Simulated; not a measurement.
**Zr2AlN3: from a guess to a relaxed structure**

The task: take a trial cell of Zr2AlN3 to zero force and stress.

Program: an electronic-structure code. Level of theory: DFT PBE, scalar-relativistic, plane waves, PAW. These are calculated values, not measurements.

1 further run of the same task is left out (it didn't finish).

## (1) Starting point

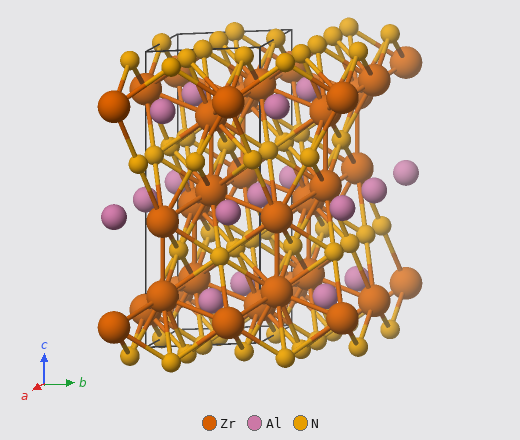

Start, viewed slightly off an axis; zirconium orange, aluminium pink, nitrogen amber. 2×2×1 cells are drawn. Atoms on the faces are drawn again on the opposite ones. The cell drawn here is the conventional one.

As a file:

```cif
data_structure
_symmetry_space_group_name_H-M 'R-3m:H'
_symmetry_Int_Tables_number 166
_cell_length_a 4.8865
_cell_length_b 4.8865
_cell_length_c 12.4014
_cell_angle_alpha 90.000
_cell_angle_beta 90.000
_cell_angle_gamma 120.000
_cell_volume 256.44
loop_
_atom_site_label
_atom_site_type_symbol
_atom_site_symmetry_multiplicity
_atom_site_Wyckoff_symbol
_atom_site_fract_x
_atom_site_fract_y
_atom_site_fract_z
_atom_site_occupancy
Zr1 Zr 6 c 0.66667 0.33333 0.20671 1
Al1 Al 3 b 0.33333 0.66667 0.16667 1
N1 N 9 e 0.50000 0.50000 0.00000 1
```

Recipe of the guess: species swapped into a database cell of Zr2CoMo3 (R-3m, No. 166), with Al on the Co sites and N on the Mo sites. The dimensions are guesses.

## (2) The guess as it stands, on a coarse mesh

Input file input.yaml:

```yaml
crystal:
  lattice:
    - [2.44323692, 1.41060349, 4.13379465]
    - [-2.44323692, 1.41060349, 4.13379465]
    - [0.0, -2.82120698, 4.13379465]
  atoms:
    - { symbol: Zr, position: [0.87337202, 0.87337202, 0.87337202] }
    - { symbol: Zr, position: [0.12662798, 0.12662798, 0.12662798] }
    - { symbol: Al, position: [0.5, 0.5, 0.5] }
    - { symbol: "N", position: [0.5, 0.0, 0.5] }
    - { symbol: "N", position: [0.5, 0.5, 0.0] }
    - { symbol: "N", position: [0.0, 0.5, 0.5] }
basis:
  ecutwfc: 420
kpoints:
  mp_grid: { grid: [6, 6, 6] }
hamiltonian:
  xc: pbe
scf:
  occupations: { method: gaussian, width: 0.1 }
  lower_state_search: "off"
output:
  forces: true
  stress: true
  eigenvalues: true
```

Run with:

```
$ dft run input.yaml --threads 1 --pin off --max-ram 2560MiB --backend cpu --events-out ev --progress --plain --runs-dir out
```

Output, cut to the lines that bear on the results:

```text
[...]
SCF converged after 6 iterations
Free energy (F): -10050.169030 eV
[...]
E sigma→0 (E₀):  -10050.156238 eV
Entropy (-TS):   -0.025584 eV (-4.264 meV/atom)
Fermi energy:    11.194412 eV
[...]
--- Forces (eV/Å), atoms counted from 1 ---
  atom   1  Zr    -0.00000000    -0.00000000     0.14490128
  atom   2  Zr     0.00000000     0.00000000    -0.14490128
  atom   3  Al     0.00000000    -0.00000000    -0.00000000
  atom   4  N     -0.00000000     0.00000000    -0.00000000
  atom   5  N     -0.00000000     0.00000000    -0.00000000
  atom   6  N     -0.00000000     0.00000000    -0.00000000
[...]
--- Stress (GPa, compression-positive) ---
       -5.542596       0.000000      -0.000000
        0.000000      -5.542596       0.000000
       -0.000000       0.000000     -33.650728
  P = ⅓ Tr σ = -14.9120 GPa (-149.120 kbar)
--- Band table (eV; the first three rows and the last of 32) ---
  k-point 0: bands = ["-38.0406", "-37.8575", "-16.2271", "-16.2271", "-16.1917", "-15.8855", "-15.7483", "-15.7483", "-4.1172", "-1.0747", "-1.0747", "5.7350", "6.6524", "6.8043", "6.8043", "6.9484", "7.2021", "7.2021", "11.3773", "11.3773", "11.7225", "11.9548", "12.8513", "12.8513", [...]
[...]
```

Run time: 7.8 s. Hardware: 1 thread of Intel Xeon at 2.50GHz (Skylake/Cascade Lake), shared host; peak memory 0.41 GiB.

The probe gives pressure -14.9 GPa, largest force 0.14 eV/Å, gap on this mesh none (metal). A guess like this is first relaxed loosely on the coarse mesh.

(Continued in part 2 of 3.)
